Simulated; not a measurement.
# Magnetic order in a calculation of FeBiO₃

FeBiO₃ in the trigonal space group R3c. Collinear spins, PBEsol. Red arrows stand for moments up, blue ones for moments down; the arrows' direction in space is only a way to draw them. Other atoms are drawn small. Thin lines mark a cell that repeats in the calculation.

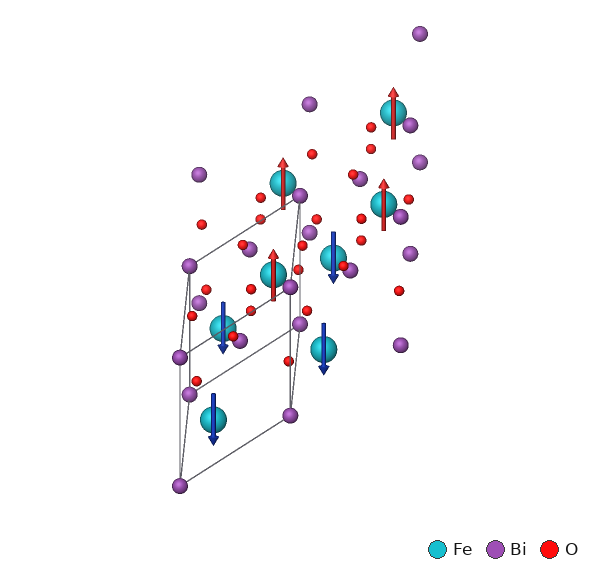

The Fe atoms carry 3.43 μB each, as the program attributes them to the atoms. Counted once each, as many moments point up as down, so the order is antiferromagnetic; the picture shows some atoms more than once. Seen from any one Fe atom, all six Fe at 3.97 Å are antiparallel; all six Fe at 5.59 Å are parallel; all six Fe at 5.64 Å are parallel. Without a Hubbard U, PBEsol tends to make the moments of such a compound too small and may leave it a metal where the real one insulates. One run doesn't tell whether another order has a lower energy.

Run time: 1.7 min on 8 threads of Arm Neoverse V1, shared host (SCF and magnetic anisotropy, from a saved state, PBEsol, spin-polarised, FeBiO3, 10 atoms, k-mesh 8×8×8, cutoff 420 eV). The earlier runs whose files it reads are not counted.
